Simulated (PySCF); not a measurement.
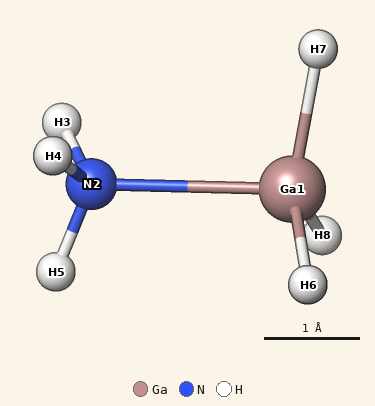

**Figure 1.** The structure as given in the input (ball-and-stick view, seen at a tilt; atoms are numbered from 1 in the order of the input). Sticks mark near contacts.

# Excited-state calculation, with input and output: GaNH$_{6}$

- system: GaNH$_{6}$ (Ga(NH3)H3)
- method: TDDFT (PBE0)/ccECP-cc-pVDZ, RKS, core potentials ccecp (PySCF 2.14.0)

The geometry comes from this level: GFN2-xTB.

## The input (job.py)
```python
from pyscf import gto, dft, tdscf

system = gto.M(
    atom='''
Ga      -0.002640       0.004230      -1.101770
N        0.001700      -0.003350       1.015520
H       -0.949110       0.025710       1.384890
H        0.505890       0.803820       1.383800
H        0.452430      -0.845160       1.375310
H        1.507420      -0.023600      -1.354800
H       -0.733360       1.327550      -1.347660
H       -0.782330      -1.289210      -1.355290
''',
    basis='ccecp-cc-pvdz',
    max_memory=1860,
    ecp={'Ga': 'ccecp', 'N': 'ccecp', 'H': 'ccecp'},
    verbose=4,
)

myscf = dft.RKS(system, xc='pbe0')
myscf.grids.level = 4
myscf.conv_tol = 1e-10
myscf.kernel()
if not myscf.converged:
    myscf = myscf.newton().run(myscf.mo_coeff, myscf.mo_occ)

e_final = myscf.e_tot
print('E = %.10f Eh' % e_final)

td = myscf.TDDFT()
td.nstates = 3
td.kernel()
td.analyze()
roots = td.e * 27.211386
osc = td.oscillator_strength()
print('state   eV      nm      f')
for i, (w, f) in enumerate(zip(roots, osc), 1):
    print('%3d %9.4f %8.1f %9.5f' % (i, w, 1239.842 / w, f))
```

Hardware: 1 thread of Intel Xeon (Granite Rapids), 12 GiB of memory available, shared host.

Run as:
```bash
OMP_NUM_THREADS=1 python job.py
```

## Log
```
PySCF version 2.14.0

[INPUT] num. atoms = 8
[INPUT] num. electrons = 14
[INPUT] charge = 0
[INPUT] spin (= nelec alpha-beta = 2S) = 0
[INPUT] symmetry False subgroup None
[INPUT] Mole.unit = angstrom
[INPUT] Symbol           X                Y                Z      unit          X                Y                Z       unit  Magmom
[INPUT]  1 Ga    -0.002640000000   0.004230000000  -1.101770000000 AA   -0.004988876969   0.007993541507  -2.082043552262 Bohr   0.0
[INPUT]  2 N      0.001700000000  -0.003350000000   1.015520000000 AA    0.003212534412  -0.006330582517   1.919054674018 Bohr   0.0
[INPUT]  3 H     -0.949110000000   0.025710000000   1.384890000000 AA   -1.793557962086   0.048584858663   2.617062812649 Bohr   0.0
[INPUT]  4 H      0.505890000000   0.803820000000   1.383800000000 AA    0.955993549156   1.518999653448   2.615003011173 Bohr   0.0
[INPUT]  5 H      0.452430000000  -0.845160000000   1.375310000000 AA    0.854968790537  -1.597120931437   2.598959236376 Bohr   0.0
[INPUT]  6 H      1.507420000000  -0.023600000000  -1.354800000000 AA    2.848610954692  -0.044597536540  -2.560200953561 Bohr   0.0
[INPUT]  7 H     -0.733360000000   1.327550000000  -1.347660000000 AA   -1.385849550711   2.508705916666  -2.546708309031 Bohr   0.0
[INPUT]  8 H     -0.782330000000  -1.289210000000  -1.355290000000 AA   -1.478389439031  -2.436253817051  -2.561126919362 Bohr   0.0

nuclear repulsion = 22.2995894445811
number of shells = 28
number of NR pGTOs = 162
number of NR cGTOs = 56
basis = ccecp-cc-pvdz
ecp = {'Ga': 'ccecp', 'N': 'ccecp', 'H': 'ccecp'}

******** <class 'pyscf.dft.rks.RKS'> ********
method = RKS
initial guess = minao
damping factor = 0
level_shift factor = 0
DIIS = <class 'pyscf.scf.diis.CDIIS'>
diis_start_cycle = 1
diis_space = 8
diis_damp = 0
SCF conv_tol = 1e-10
SCF conv_tol_grad = None
SCF max_cycles = 50
direct_scf = True
direct_scf_tol = 1e-13
XC library pyscf.dft.libxc version 7.0.0
    S. Lehtola, C. Steigemann, M. J.T. Oliveira, and M. A.L. Marques.,  SoftwareX 7, 1–5 (2018)
XC functionals = pbe0
radial grids:
    Treutler-Ahlrichs [JCP 102, 346 (1995); DOI:10.1063/1.469408] (M4) radial grids

becke partition: Becke, JCP 88, 2547 (1988); DOI:10.1063/1.454033
pruning grids: <function nwchem_prune>
grids dens level: 4
symmetrized grids: False
atomic radii adjust function: <function treutler_atomic_radii_adjust>
small_rho_cutoff = 0
Set gradient conv threshold to 1e-05
Initial guess from minao.
tot grids = 152504
init E= -15.0726796943777
  HOMO = -0.341527296757634  LUMO = -0.0445231273308075  gap/eV = 8.08190
cycle= 1 E= -15.563569824788  delta_E= -0.491  |g|= 0.387  |ddm|= 4.62
  HOMO = -0.237784473391575  LUMO = 0.0178771980820001  gap/eV = 6.95691
cycle= 2 E= -15.5655631182071  delta_E= -0.00199  |g|= 0.402  |ddm|= 1.39
  HOMO = -0.259857872255127  LUMO = -0.00145905260700863  gap/eV = 7.03139
cycle= 3 E= -15.601221780765  delta_E= -0.0357  |g|= 0.048  |ddm|= 0.599
  HOMO = -0.271451654753039  LUMO = 0.00178521552236166  gap/eV = 7.43515
cycle= 4 E= -15.601883760197  delta_E= -0.000662  |g|= 0.00305  |ddm|= 0.104
  HOMO = -0.270936849985661  LUMO = 0.0021135560835801  gap/eV = 7.43008
cycle= 5 E= -15.6018866136825  delta_E= -2.85e-06  |g|= 0.000593  |ddm|= 0.00853
  HOMO = -0.270859322352218  LUMO = 0.00208830657190573  gap/eV = 7.42728
cycle= 6 E= -15.6018867305201  delta_E= -1.17e-07  |g|= 8.29e-05  |ddm|= 0.00177
  HOMO = -0.270866115326003  LUMO = 0.00208890129948403  gap/eV = 7.42748
cycle= 7 E= -15.6018867327588  delta_E= -2.24e-09  |g|= 1.07e-05  |ddm|= 0.000176
  HOMO = -0.270866980086483  LUMO = 0.00208777859567055  gap/eV = 7.42748
cycle= 8 E= -15.6018867328082  delta_E= -4.94e-11  |g|= 7.75e-07  |ddm|= 2.72e-05
  HOMO = -0.27086694751334  LUMO = 0.00208784436650555  gap/eV = 7.42748
```

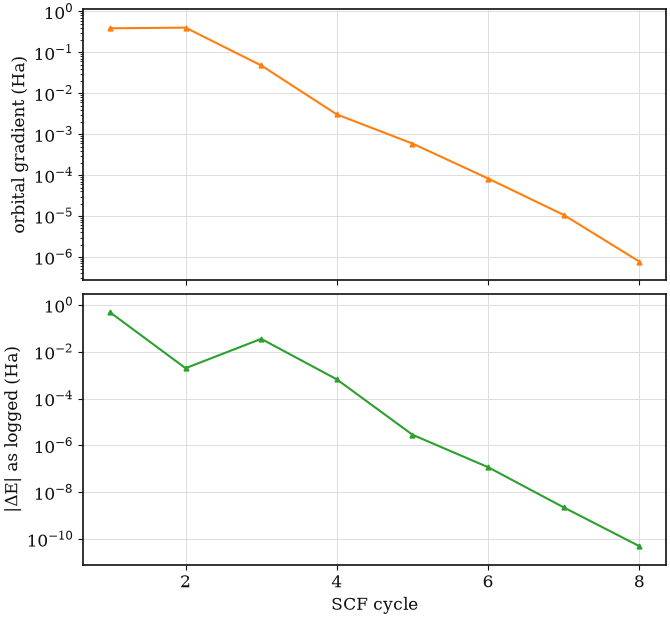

**Figure 2.** Convergence of the self-consistent field: orbital gradient and size of the energy change against the SCF cycle. The residual falls almost steadily, with no more than small rises.

```
Extra cycle  E= -15.6018867328086  delta_E= -3.69e-13  |g|= 3.73e-07  |ddm|= 3.65e-06
converged SCF energy = -15.6018867328086
E = -15.6018867328 Eh

******** <class 'pyscf.tdscf.rks.TDDFT'> for <class 'pyscf.dft.rks.RKS'> ********
nstates = 3 singlet
deg_eia_thresh = 1.000e-03
wfnsym = None
conv_tol = 1e-05
eigh lindep = 1e-12
eigh level_shift = 0
eigh max_cycle = 100

Excitation energies (eV)
[6.20135324 6.20263257 8.19521702]

** Singlet excitation energies and oscillator strengths **
       7 -> 8         0.70345
       6 -> 8        -0.70345
       6 -> 9        -0.15823
       7 -> 9         0.67320

** Transition electric dipole moments (AU) **
state          X           Y           Z        Dip. S.      Osc.
  1        -0.1324     -0.0030     -0.0000      0.0175      0.0027
  2        -0.0033      0.1326      0.0002      0.0176      0.0027
  3         0.1660     -0.0456      0.0001      0.0296      0.0060

WARN: ECP detected. Skipping calculation of transition velocity and magnetic dipole moments, which have not yet been implemented.

state   eV      nm      f
  1    6.2014    199.9   0.00266
  2    6.2026    199.9   0.00267
  3    8.1952    151.3   0.00595
```

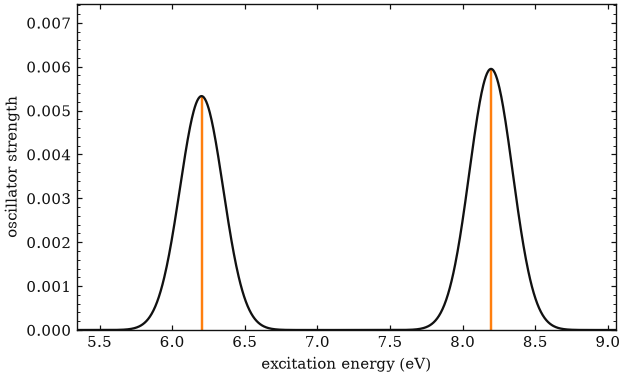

**Figure 3.** Computed excitations as sticks (degenerate states added up, dark ones marked on the axis), with a Gaussian envelope of 0.35 eV full width at half maximum, scaled to the tallest. Of the 3 states the lowest lies at 6.20 eV (f = 0.003); the strongest line is at 8.20 eV, or 151 nm (f = 0.006).

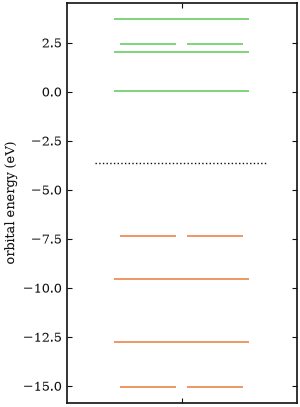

**Figure 4.** Orbital energies near the frontier; the dotted line parts filled from empty levels, and levels within 0.02 eV of each other stand side by side. Highest filled −7.37 eV, lowest empty 0.06 eV, 7.43 eV apart.

## Results in brief

| quantity | value |
| --- | --- |
| outcome | converged |
| total energy | −15.601887 hartree |
| basis functions | 56 |
| HOMO | −7.37 eV |
| LUMO | 0.06 eV |
| dipole moment | 5.35 D |
| lowest excitation | 6.20 eV |
| wall time | 47 s |
| peak memory | 0.46 GiB |
